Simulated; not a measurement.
# F_N (0) in a 72-atom cell of GaN (P6_3mc)

How does the lattice of GaN (P6_3mc) respond to F_N at charge 0, and which states lie at the filling edge? The model is a cell of 72 host atoms with 1 N taken out and 1 F put in.

Method: plane-wave PAW DFT, r2SCAN; relaxation and single points of a defect supercell.

### Step 1. The structure

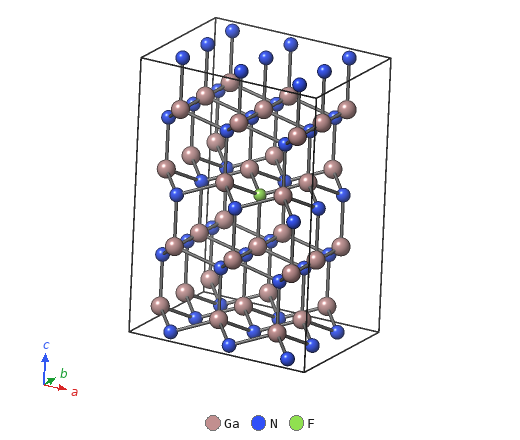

The starting structure, seen slightly off an axis (gallium pink, nitrogen blue, fluorine green). Some periodic images of atoms are drawn too.

The cell holds 72 atoms: 36 Ga, 35 N and 1 F. Its edges and angles: a = 9.550 Å, b = 9.550 Å, c = 10.368 Å, α = 90.0°, β = 90.0°, γ = 120.0°. It derives from GaN (space group P6_3mc). Nearest the centre at fractional (0.556, 0.444, 0.438): F35 at 0.00 Å, Ga26 at 1.95 Å, Ga58 at 1.95 Å, Ga34 at 1.95 Å, Ga33 at 1.95 Å, N28 at 3.18 Å, N32 at 3.18 Å, N60 at 3.18 Å.

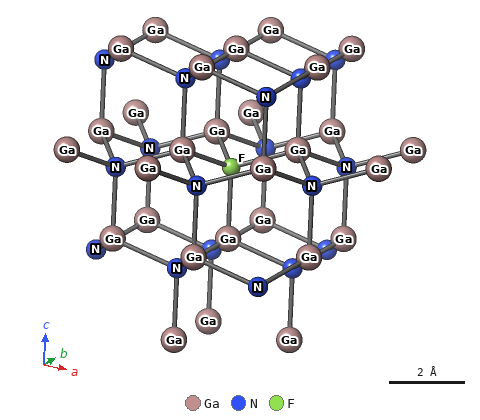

The atoms within 5 Å of the centre.

As a file:

```xyz
72
Lattice="9.5498 0.0000 0.0000 -4.7749 8.2704 0.0000 0.0000 0.0000 10.3677" Properties=species:S:1:pos:R:3 pbc="T T T"
Ga    1.5916    0.9189    2.5873
Ga    0.0000    1.8379    5.1792
N     1.5916    0.9189    4.5405
N     0.0000    1.8379    1.9486
Ga    1.5916    0.9189    7.7711
Ga    0.0000    1.8379   10.3630
N     1.5916    0.9189    9.7243
N     0.0000    1.8379    7.1324
Ga    0.0000    3.6757    2.5873
Ga   -1.5916    4.5947    5.1792
N     0.0000    3.6757    4.5405
N    -1.5916    4.5947    1.9486
Ga    0.0000    3.6757    7.7711
Ga   -1.5916    4.5947   10.3630
N     0.0000    3.6757    9.7243
N    -1.5916    4.5947    7.1324
Ga   -1.5916    6.4325    2.5873
Ga   -3.1833    7.3515    5.1792
N    -1.5916    6.4325    4.5405
N    -3.1833    7.3515    1.9486
Ga   -1.5916    6.4325    7.7711
Ga   -3.1833    7.3515   10.3630
N    -1.5916    6.4325    9.7243
N    -3.1833    7.3515    7.1324
Ga    4.7749    0.9189    2.5873
Ga    3.1833    1.8379    5.1792
N     4.7749    0.9189    4.5405
N     3.1833    1.8379    1.9486
Ga    4.7749    0.9189    7.7711
Ga    3.1833    1.8379   10.3630
N     4.7749    0.9189    9.7243
N     3.1833    1.8379    7.1324
Ga    3.1833    3.6757    2.5873
Ga    1.5916    4.5947    5.1792
F     3.1833    3.6757    4.5405
N     1.5916    4.5947    1.9486
Ga    3.1833    3.6757    7.7711
Ga    1.5916    4.5947   10.3630
N     3.1833    3.6757    9.7243
N     1.5916    4.5947    7.1324
Ga    1.5916    6.4325    2.5873
Ga    0.0000    7.3515    5.1792
N     1.5916    6.4325    4.5405
N     0.0000    7.3515    1.9486
Ga    1.5916    6.4325    7.7711
Ga    0.0000    7.3515   10.3630
N     1.5916    6.4325    9.7243
N     0.0000    7.3515    7.1324
Ga    7.9582    0.9189    2.5873
Ga    6.3665    1.8379    5.1792
N     7.9582    0.9189    4.5405
N     6.3665    1.8379    1.9486
Ga    7.9582    0.9189    7.7711
Ga    6.3665    1.8379   10.3630
N     7.9582    0.9189    9.7243
N     6.3665    1.8379    7.1324
Ga    6.3665    3.6757    2.5873
Ga    4.7749    4.5947    5.1792
N     6.3665    3.6757    4.5405
N     4.7749    4.5947    1.9486
Ga    6.3665    3.6757    7.7711
Ga    4.7749    4.5947   10.3630
N     6.3665    3.6757    9.7243
N     4.7749    4.5947    7.1324
Ga    4.7749    6.4325    2.5873
Ga    3.1833    7.3515    5.1792
N     4.7749    6.4325    4.5405
N     3.1833    7.3515    1.9486
Ga    4.7749    6.4325    7.7711
Ga    3.1833    7.3515   10.3630
N     4.7749    6.4325    9.7243
N     3.1833    7.3515    7.1324
```

Known beforehand: the electronic dielectric constant, (5.83, 5.83, 6.02), and the static one, (10.10, 10.10, 11.19), computed on the host (DFPT, PBEsol, on the r2SCAN cell), and a cell off the functional's own equilibrium shifts the ionic part.

The cell's shortest repeat is 9.5 Å.

### Step 2. Relaxing the atoms, r2SCAN

Random displacements of about 0.05 Å break the site symmetry at the start, so that the relaxation can reach a distorted minimum if there is one. Forces are taken at one point at (¼, ¼, ¼).

q0.relax/input.yaml reads:

```yaml
crystal:
  lattice:
    - [3.18327254, 0.0, 0.0]
    - [-1.59163627, 2.75679489, 0.0]
    - [0.0, 0.0, 5.18383161]
  atoms:
    - { symbol: Ga, position: [0.66666667, 0.33333333, 0.49910624] }
    - { symbol: Ga, position: [0.33333333, 0.66666667, 0.99910624] }
    - { symbol: "N", position: [0.66666667, 0.33333333, 0.87589376] }
    - { symbol: "N", position: [0.33333333, 0.66666667, 0.37589376] }
  supercell: [3, 3, 2]
  defects: [{ substitution: { at: 34, symbol: F } }]
basis:
  ecutwfc: 500
  xc_grid: 2
hamiltonian:
  xc: r2scan
  pseudopotentials: { kind: paw, paw: { folder: soft_1 } }
kpoints:
  mp_grid: { grid: [1, 1, 1], shift: [0.25, 0.25, 0.25] }
scf:
  occupations: { method: fixed }
  max_iter: 100
output:
  forces: true
  charged_corrections: { epsilon: [5.83, 5.83, 6.02], static_epsilon: [10.1, 10.1, 11.19] }
relax:
  f_tol: 0.02
  max_steps: 80
  random_displacement: { amplitude: 0.05, seed: 9210 }
checkpoint:
  write: "../q0.relax.run"
  compress: false
  write_wavefunctions: true
  write_every: 100000
```

Started as:

```
$ dft run input.yaml --threads 4 --pin off --max-ram 15073MiB --backend cpu --events-out ev --progress --plain --runs-dir out
```

Numbers of over 12 decimals in the logs are rounded to 6 here.

The log of the run:

```text
[... repeated set-up lines and file paths are left out, and long positions are rounded to six places ...]
Engine: dft, aarch64-unknown-linux-gnu
Pseudopotentials: kind: paw
Pseudopotential: Ga, paw, valence charge 13, recommended cutoff 500 eV (meta_gga), soft_1/Ga.paw
Pseudopotential: N, paw, valence charge 5, recommended cutoff 500 eV (meta_gga), soft_1/N.paw
Pseudopotential: F, paw, valence charge 7, recommended cutoff 500 eV (meta_gga), soft_1/F.paw
Functional definition: r2SCAN
  parameter k0 = 0.174
  parameter k1 = 0.065
  parameter a1 = 4.9479
  exchange = r2scan_x(k0 = k0, k1 = k1, a1 = a1)
  correlation = r2scan_c
Crystal: 72 atoms, lattice volume = 818.845 Å³
Basis set: ecut = 500 eV, 20899 PW (Γ), exchange–correlation on 144×144×160 points (8 copies of the dense FFT grid, shifted against one another)
Bands: 397, of which v1, the nominal top of the filled ones, is band 325 counted from 1 (324 counted from 0)
Symmetry: 1 space group operations
k-points: 1
Non-local potential: Ga, projectors of the file, l = 0: 2, l = 1: 2, l = 2: 3, l = 3: 1
Non-local potential: N, projectors of the file, l = 0: 2, l = 1: 2, l = 2: 1
Non-local potential: F, projectors of the file, l = 0: 2, l = 1: 2, l = 2: 1
PAW form: soft (Blöchl's): semilocal exchange-correlation on the pseudo side does not see the compensation charge
PAW frozen core: Ga, regenerated for the run's functional (the file was generated under x = pbe(κ = 0.804, μ = 0.219515), c = pbe(β = 0.066725))
PAW frozen core: N, regenerated for the run's functional (the file was generated under x = pbe(κ = 0.804, μ = 0.219515), c = pbe(β = 0.066725))
PAW frozen core: F, regenerated for the run's functional (the file was generated under x = pbe(κ = 0.804, μ = 0.219515), c = pbe(β = 0.066725))
PAW one-centre angular grid: Ga, 590 points (default); XC on 160 Gauss nodes
PAW one-centre angular grid: N, 302 points (default); XC on 160 Gauss nodes
PAW one-centre angular grid: F, 302 points (default); XC on 160 Gauss nodes
Initial density: superposition of atomic densities (chi_scale 0.1, normalization cell, long waves kept (reshape's long-wave potential 0.56 eV rms))
Initial wavefunctions: pseudopotential atomic-orbital guess
Functional: x = r2scan, c = r2scan; τ floored in thin density (d = 2e-4 eV/Å³)
SCF iter   1: F=—  HF=-150806.901910 eV  |F-HF|=—  |Δ(HF+E_count)|=         —  Δρ=1.45e-1  dr2=1.94e2  dr2_τ=1.23e1  ethr=3.10e-3  ⟨swp⟩=4.0  Hψ=1045  notcnv=0  defer=68
preconditioner: auto → Resta (q_TF=auto, 2.625 Å⁻¹)  ε∞=4.4  [insulator: Δε(μ)=0.727 eV  Ē_g=17.944 eV  n_scr=236 (ndim 8)  ℏωp=33.1 eV  f_vac=0.000  ε∞_Penn≈4.4]
SCF iter   2: F=—  HF=-150770.312642 eV  |F-HF|=—  |Δ(HF+E_count)|=    3.66e1  Δρ=6.74e-2  dr2=1.93e1  dr2_τ=3.21e0  ethr=3.10e-3  ⟨swp⟩=5.0  Hψ=894  notcnv=0  defer=67
SCF iter   3: F=—  HF=-150769.243370 eV  |F-HF|=—  |Δ(HF+E_count)|=    1.07e0  Δρ=2.96e-2  dr2=4.74e0  dr2_τ=1.87e-1  ethr=2.97e-3  ⟨swp⟩=3.0  Hψ=770  notcnv=0  defer=65
SCF iter   4: F=—  HF=-150769.087561 eV  |F-HF|=—  |Δ(HF+E_count)|=   1.56e-1  Δρ=6.07e-3  dr2=3.71e-1  dr2_τ=3.79e-2  ethr=7.29e-4  ⟨swp⟩=4.0  Hψ=767  notcnv=0  defer=70
SCF iter   5: F=—  HF=-150769.103808 eV  |F-HF|=—  |Δ(HF+E_count)|=   1.62e-2  Δρ=2.73e-3  dr2=3.62e-2  dr2_τ=1.72e-3  ethr=5.70e-5  ⟨swp⟩=4.0  Hψ=663  notcnv=0  defer=70
SCF iter   6: F=—  HF=-150769.123311 eV  |F-HF|=—  |Δ(HF+E_count)|=   1.95e-2  Δρ=9.72e-4  dr2=5.64e-3  dr2_τ=5.17e-4  ethr=5.57e-6  ⟨swp⟩=3.0  Hψ=661  notcnv=0  defer=70
SCF iter   7: F=—  HF=-150769.119361 eV  |F-HF|=—  |Δ(HF+E_count)|=   3.95e-3  Δρ=3.26e-4  dr2=6.50e-4  dr2_τ=5.34e-5  ethr=8.67e-7  ⟨swp⟩=2.0  Hψ=724  notcnv=0  defer=70
SCF iter   8: F=—  HF=-150769.119433 eV  |F-HF|=—  |Δ(HF+E_count)|=   7.23e-5  Δρ=9.14e-5  dr2=4.93e-5  dr2_τ=4.03e-6  ethr=1.00e-7  ⟨swp⟩=2.0  Hψ=660  notcnv=0  defer=70
SCF iter   9: F=—  HF=-150769.119488 eV  |F-HF|=—  |Δ(HF+E_count)|=   5.44e-5  Δρ=4.13e-5  dr2=1.28e-5  dr2_τ=1.80e-6  ethr=1.54e-9  ⟨swp⟩=5.0  Hψ=1370  notcnv=0
SCF iter  10: F=-150769.119485 eV  HF=-150769.119486 eV  |F-HF|=4.57e-7  |Δ(HF+E_count)|=   2.16e-6  Δρ=1.35e-5  dr2=1.22e-6  dr2_τ=1.52e-7  ethr=1.54e-9  ⟨swp⟩=4.0  Hψ=1051  notcnv=0
SCF 1 converged in 10 iterations: F = -150769.119485 eV  dr2 = 1.22e-6
  greatest PAW one-centre occupation: 0.995 electrons in one spin orbital (limit 2), on the Ga atom at site 32 (counted from 0), in its partial waves of l = 2
relax step   1: F+E_penalty+E_count = -150769.11948522 eV  Δ(F+E_penalty+E_count) = +0.000e0 eV  max|allowed force component| = 3.073e0 eV/Å  Δτ_max = 0.0000 Å  (10 SCF iters, dr2 threshold 1.00e-5 eV, accepted)
[... the SCF cycles and remarks between the steps are left out from here to the last step ...]
relax step   2: F+E_penalty+E_count = -150770.90272079 eV  Δ(F+E_penalty+E_count) = -1.783e0 eV  max|allowed force component| = 1.464e0 eV/Å  Δτ_max = 0.0926 Å  (6 SCF iters, dr2 threshold 1.00e-4 eV, accepted)
relax step   3: F+E_penalty+E_count = -150771.61207336 eV  Δ(F+E_penalty+E_count) = -7.094e-1 eV  max|allowed force component| = 9.978e-1 eV/Å  Δτ_max = 0.2000 Å  (6 SCF iters, dr2 threshold 1.00e-4 eV, accepted)
relax step   4: F+E_penalty+E_count = -150771.89764769 eV  Δ(F+E_penalty+E_count) = -2.856e-1 eV  max|allowed force component| = 1.341e0 eV/Å  Δτ_max = 0.2000 Å  (6 SCF iters, dr2 threshold 1.00e-4 eV, accepted)
relax step   5: F+E_penalty+E_count = -150772.16730603 eV  Δ(F+E_penalty+E_count) = -2.697e-1 eV  max|allowed force component| = 1.062e0 eV/Å  Δτ_max = 0.1951 Å  (6 SCF iters, dr2 threshold 1.00e-4 eV, accepted)
relax step   6: F+E_penalty+E_count = -150772.50147745 eV  Δ(F+E_penalty+E_count) = -3.342e-1 eV  max|allowed force component| = 6.864e-1 eV/Å  Δτ_max = 0.2000 Å  (6 SCF iters, dr2 threshold 1.00e-4 eV, accepted)
relax step   7: F+E_penalty+E_count = -150772.69461371 eV  Δ(F+E_penalty+E_count) = -1.931e-1 eV  max|allowed force component| = 4.535e-1 eV/Å  Δτ_max = 0.2000 Å  (6 SCF iters, dr2 threshold 1.00e-4 eV, accepted)
relax step   8: F+E_penalty+E_count = -150772.73500246 eV  Δ(F+E_penalty+E_count) = -4.039e-2 eV  max|allowed force component| = 5.248e-1 eV/Å  Δτ_max = 0.1687 Å  (6 SCF iters, dr2 threshold 8.59e-5 eV, accepted)
relax step   9: F+E_penalty+E_count = -150772.69182886 eV  Δ(F+E_penalty+E_count) = +4.317e-2 eV  max|allowed force component| = 4.222e-1 eV/Å  Δτ_max = 0.2000 Å  (6 SCF iters, dr2 threshold 1.00e-4 eV, rejected (line search))
relax step  10: F+E_penalty+E_count = -150772.77398544 eV  Δ(F+E_penalty+E_count) = -3.898e-2 eV  max|allowed force component| = 1.503e-1 eV/Å  Δτ_max = 0.1000 Å  (9 SCF iters, accepted)
relax step  11: F+E_penalty+E_count = -150772.79991987 eV  Δ(F+E_penalty+E_count) = -2.593e-2 eV  max|allowed force component| = 1.365e-1 eV/Å  Δτ_max = 0.1000 Å  (8 SCF iters, dr2 threshold 1.85e-6 eV, accepted)
relax step  12: F+E_penalty+E_count = -150772.79161418 eV  Δ(F+E_penalty+E_count) = +8.306e-3 eV  max|allowed force component| = 2.825e-1 eV/Å  Δτ_max = 0.1462 Å  (8 SCF iters, dr2 threshold 1.53e-6 eV, rejected (line search))
relax step  13: F+E_penalty+E_count = -150772.81718850 eV  Δ(F+E_penalty+E_count) = -1.727e-2 eV  max|allowed force component| = 1.080e-1 eV/Å  Δτ_max = 0.0701 Å  (9 SCF iters, accepted)
relax step  14: F+E_penalty+E_count = -150772.82272491 eV  Δ(F+E_penalty+E_count) = -5.536e-3 eV  max|allowed force component| = 8.341e-2 eV/Å  Δτ_max = 0.0731 Å  (6 SCF iters, dr2 threshold 7.30e-6 eV, accepted)
relax step  15: F+E_penalty+E_count = -150772.81545266 eV  Δ(F+E_penalty+E_count) = +7.272e-3 eV  max|allowed force component| = 1.914e-1 eV/Å  Δτ_max = 0.1125 Å  (7 SCF iters, dr2 threshold 4.15e-6 eV, rejected (line search))
relax step  16: F+E_penalty+E_count = -150772.82435073 eV  Δ(F+E_penalty+E_count) = -1.626e-3 eV  max|allowed force component| = 3.267e-2 eV/Å  Δτ_max = 0.0414 Å  (8 SCF iters, accepted)
SCF iter   1: F=—  HF=-150772.822544 eV  |F-HF|=—  |Δ(HF+E_count)|=         —  Δρ=6.43e-4  dr2=1.92e-3  dr2_τ=6.74e-3  ethr=4.29e-6  ⟨swp⟩=4.0  Hψ=901  notcnv=0  defer=70
SCF iter   2: F=—  HF=-150772.824324 eV  |F-HF|=—  |Δ(HF+E_count)|=   1.78e-3  Δρ=3.00e-4  dr2=4.72e-4  dr2_τ=1.38e-5  ethr=2.95e-7  ⟨swp⟩=2.0  Hψ=761  notcnv=0  defer=70
SCF iter   3: F=—  HF=-150772.824252 eV  |F-HF|=—  |Δ(HF+E_count)|=   7.21e-5  Δρ=5.50e-5  dr2=2.62e-5  dr2_τ=2.25e-6  ethr=7.26e-8  ⟨swp⟩=2.0  Hψ=657  notcnv=0  defer=65
SCF iter   4: F=—  HF=-150772.824758 eV  |F-HF|=—  |Δ(HF+E_count)|=   5.07e-4  Δρ=2.66e-5  dr2=4.90e-6  dr2_τ=5.77e-7  ethr=4.03e-9  ⟨swp⟩=2.0  Hψ=657  notcnv=0  defer=65
SCF iter   5: F=—  HF=-150772.824758 eV  |F-HF|=—  |Δ(HF+E_count)|=   6.44e-7  Δρ=8.03e-6  dr2=5.06e-7  dr2_τ=2.75e-8  ethr=7.54e-10  ⟨swp⟩=2.0  Hψ=657  notcnv=0  defer=65
SCF iter   6: F=-150772.824758 eV  HF=-150772.824758 eV  |F-HF|=5.41e-8  |Δ(HF+E_count)|=   9.93e-8  Δρ=2.85e-6  dr2=5.26e-8  dr2_τ=4.92e-9  ethr=1.54e-11  ⟨swp⟩=4.0  Hψ=1376  notcnv=0
SCF 17 converged in 6 iterations: F = -150772.824758 eV  dr2 = 5.26e-8
relax step  17: F+E_penalty+E_count = -150772.82475770 eV  Δ(F+E_penalty+E_count) = -4.070e-4 eV  max|allowed force component| = 1.164e-2 eV/Å  Δτ_max = 0.0103 Å  (6 SCF iters, accepted)
NSCF: frozen V_eff on 1 k-points
the band table was solved once a step of the walk had ended and its energy, with any forces and stress, was formed, with the checks that follow a solve (1540 applications of the Hamiltonian). They found nothing against the state; [...]
iter 1 solved again at ethr=8.10e-12 eV; its pass at ethr=3.10e-3 eV (dr2=5.26e-8 eV) is discarded
SCF iter   1: F=—  HF=-150772.824758 eV  |F-HF|=—  |Δ(HF+E_count)|=         —  Δρ=2.85e-6  dr2=5.26e-8  dr2_τ=4.92e-9  ethr=8.10e-12  ⟨swp⟩=1.0  Hψ=1103  notcnv=0
SCF iter   2: F=-150772.824758 eV  HF=-150772.824758 eV  |F-HF|=4.13e-9  |Δ(HF+E_count)|=   1.31e-8  Δρ=1.30e-6  dr2=1.22e-8  dr2_τ=9.20e-10  ethr=8.09e-12  ⟨swp⟩=4.0  Hψ=1195  notcnv=0
SCF 18 converged in 2 iterations: F = -150772.824758 eV  dr2 = 1.22e-8
NSCF: frozen V_eff on 1 k-points
the band table was solved once a step of the walk had ended and its energy, with any forces and stress, was formed, with the checks that follow a solve (1112 applications of the Hamiltonian). They found nothing against the state; [...]
SCF converged after 2 iterations
Free energy (F): -150772.824758 eV
Harris-Foulkes:  -150772.824758 eV  (|F-HF|=4.13e-9)
Internal energy: -150772.824758 eV  (E = F + TS)
E sigma→0 (E₀):  -150772.824758 eV
Fermi energy:    10.768983 eV
--- Per-component energies (eV) ---
  E_band       = -575.884043
  E_kinetic    = 8733.233294
  E_local      = -51341.906131  (includes V_loc(G=0)·N_el)
  E_nonlocal   = -1860.202156
  E_hartree    = 32504.919181
  E_xc         = -4191.002696
  E_vxc        = -5072.918070  (∫ρ·V_xc dr)
  E_paw        = -77163.764432  (= ΣΔE_a)
  E_vpaw       = -16321.896943  (= ΣTr[D̂ρ^β])
  E_aug_tail   = 0.001198  (compensation charges beyond the density's cutoff)
  E_vtau       = 277.965843  (kinetic-family band-sum trace: ∫τ·v_τ [+ j·A + Jᵃ·Aᵃ] dr)
  E_ewald      = -57429.526504
  E_core_change = -24.576512  (= ΣΔE_core)
  E_smearing   = -0.000000  (= −TS)
  E_closure    = 0.000000  (closes the sum)
  Σ components = -150772.824758   (vs F -150772.824758, Δ=0.00e0)
--- Forces (eV/Å), atoms counted from 1 ---
  atom   1  Ga     0.00096953     0.00237208     0.00719626
  atom   2  Ga     0.00604104    -0.00237464    -0.00121067
  [... 23 atoms left out ...]
  atom  26  Ga    -0.00706000    -0.01042632     0.00568503
  [... 1 atom left out ...]
  atom  28  N     -0.00016370     0.00113889    -0.00139949
  [... 3 atoms left out ...]
  atom  32  N     -0.00075294    -0.00529309     0.01167446
  atom  33  Ga     0.00170437    -0.00023162     0.00517663
  atom  34  Ga     0.00605293     0.00412467    -0.00734596
  atom  35  F      0.00905558     0.00609437    -0.00796382
  atom  36  N      0.00208063    -0.00143787    -0.01090820
  [... 21 atoms left out ...]
  atom  58  Ga    -0.00430999    -0.00431315    -0.00791030
  [... 1 atom left out ...]
  atom  60  N     -0.00114160    -0.00127596    -0.00493049
  [... 3 atoms left out ...]
  atom  64  N      0.00346506     0.00351704     0.00599244
  [... 8 atoms left out ...]
  max |Σ_I F_I| component: 2.34e-3 eV/Å
--- Band table (eV) ---
  k-point 0: bands = ["-16.4065", "-7.1583", "-6.9731", "-6.9164", [... 389 left out ...] "18.5824", "18.6851", "18.8549", "18.8891"]
--- Relaxed structure (17 steps of the walk, 14 accepted, 0 SCFs on fresh bases) ---
  F+E_penalty+E_count = -150772.82475770 eV   max|allowed force component| = 1.164e-2 eV/Å
  atoms:
    - { symbol: Ga, position: [0.221365, 0.112672, 0.250270] }
    - { symbol: Ga, position: [0.104026, 0.220322, 0.499631] }
    [... 23 atoms left out ...]
    - { symbol: Ga, position: [0.435407, 0.240313, 0.506438] }
    [... 1 atom left out ...]
    - { symbol: N, position: [0.442063, 0.220437, 0.184126] }
    [... 3 atoms left out ...]
    - { symbol: N, position: [0.441568, 0.220721, 0.695206] }
    - { symbol: Ga, position: [0.561555, 0.446979, 0.214934] }
    - { symbol: Ga, position: [0.438163, 0.528604, 0.506944] }
    - { symbol: F, position: [0.632847, 0.434133, 0.385118] }
    - { symbol: N, position: [0.444120, 0.556031, 0.187233] }
    [... 21 atoms left out ...]
    - { symbol: Ga, position: [0.805493, 0.567624, 0.505462] }
    [... 1 atom left out ...]
    - { symbol: N, position: [0.788054, 0.562396, 0.178188] }
    [... 3 atoms left out ...]
    - { symbol: N, position: [0.776328, 0.555287, 0.688709] }
    [... 8 atoms left out ...]
```

Run time: 9.8 min. Hardware: 4 threads of Arm Neoverse V1, shared host; peak memory 2.8 GiB.

The steps of the relaxation:

| step | energy less that of the first step (eV) | largest force component (eV/Å) |
| --- | --- | --- |
| 1 | 0.0000 | 3.0725 |
| 2 | -1.7832 | 1.4638 |
| 3 | -2.4926 | 0.9978 |
| 4 | -2.7782 | 1.3413 |
| 5 | -3.0478 | 1.0619 |
| 6 | -3.3820 | 0.6864 |
| 7 | -3.5751 | 0.4535 |
| 8 | -3.6155 | 0.5248 |
| 9 | -3.5723 | 0.4222 |
| 10 | -3.6545 | 0.1503 |
| 11 | -3.6804 | 0.1365 |
| 12 | -3.6721 | 0.2825 |
| 13 | -3.6977 | 0.1080 |
| 14 | -3.7032 | 0.0834 |
| 15 | -3.6960 | 0.1914 |
| 16 | -3.7049 | 0.0327 |
| 17 | -3.7053 | 0.0116 |

Relaxation steps 9, 12, 15 were tried and not accepted.

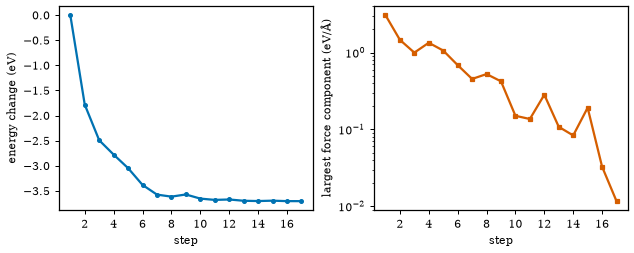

Energy and largest force along the relaxation.

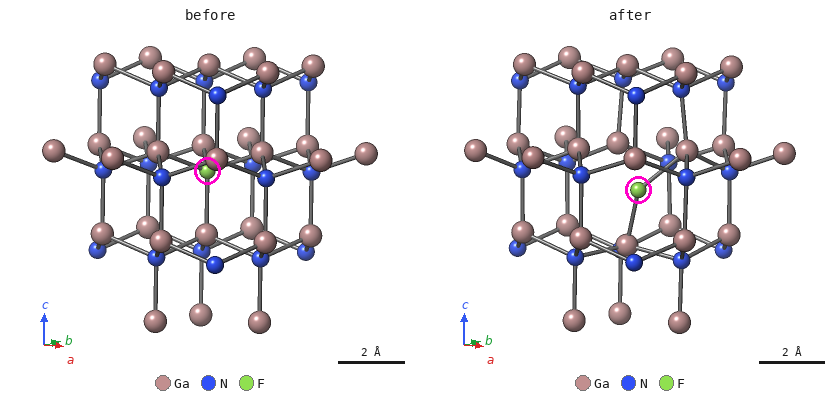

Before and after: the atoms that start within 5 Å of the centre. F35, which moves most, is ringed if it is among them.

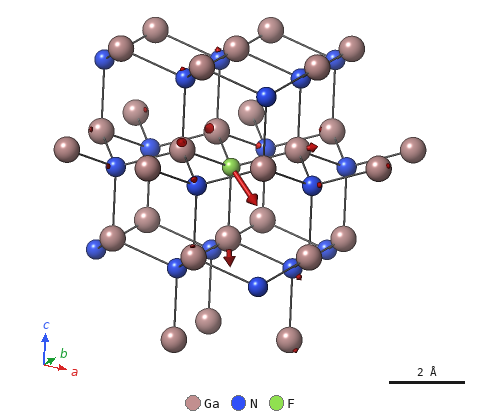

Displacements in the relaxation from the typed sites near the centre, exaggerated, the mean shift taken out; the longest in the cell stands for 0.96 Å.

The atoms that moved most (Å, from the sites as typed, ahead of the random displacement, the mean shift of all atoms taken out):

| atom | dx | dy | dz | length |
| --- | --- | --- | --- | --- |
| F35 | 0.786 | -0.089 | -0.547 | 0.962 |
| Ga33 | 0.043 | 0.017 | -0.359 | 0.362 |
| Ga34 | 0.067 | -0.226 | 0.077 | 0.248 |
| Ga26 | -0.174 | 0.146 | 0.072 | 0.239 |
| Ga58 | 0.205 | 0.096 | 0.062 | 0.235 |
| N60 | 0.064 | 0.053 | -0.101 | 0.131 |
| N27 | -0.095 | 0.045 | 0.050 | 0.116 |
| N40 | -0.046 | 0.009 | 0.099 | 0.110 |

The largest force component ends at 0.0116 eV/Å, within the tolerance of 0.02 eV/Å. The energy fell by 3.71 eV, counted from the randomly displaced start.

Neighbours of F35 at the end:

| atom | distance (Å) |
| --- | --- |
| Ga33 | 1.917 |
| Ga58 | 1.949 |
| Ga26 | 2.252 |
| N59 | 2.545 |
| N60 | 2.546 |
| Ga34 | 2.746 |
| N27 | 2.783 |
| Ga57 | 2.787 |

(Part 1 of 2 ends here.)

[Logs are printed without paths, hosts, clocks, repeated set-up lines and the standing remarks that a program may print on its own settings, such as how far it seeks lower states.]

[Hosts, paths, dates, database ids (printed as entryN), source tags and the programs' standing remarks are cut or masked in the printed files.]

[A defect's name tells the site on which it was built; relaxed atoms can leave that site.]

[For some hosts the program warned that the k-mesh of the response run may be too coarse for force constants and the static dielectric constant; such warnings are not shown here.]
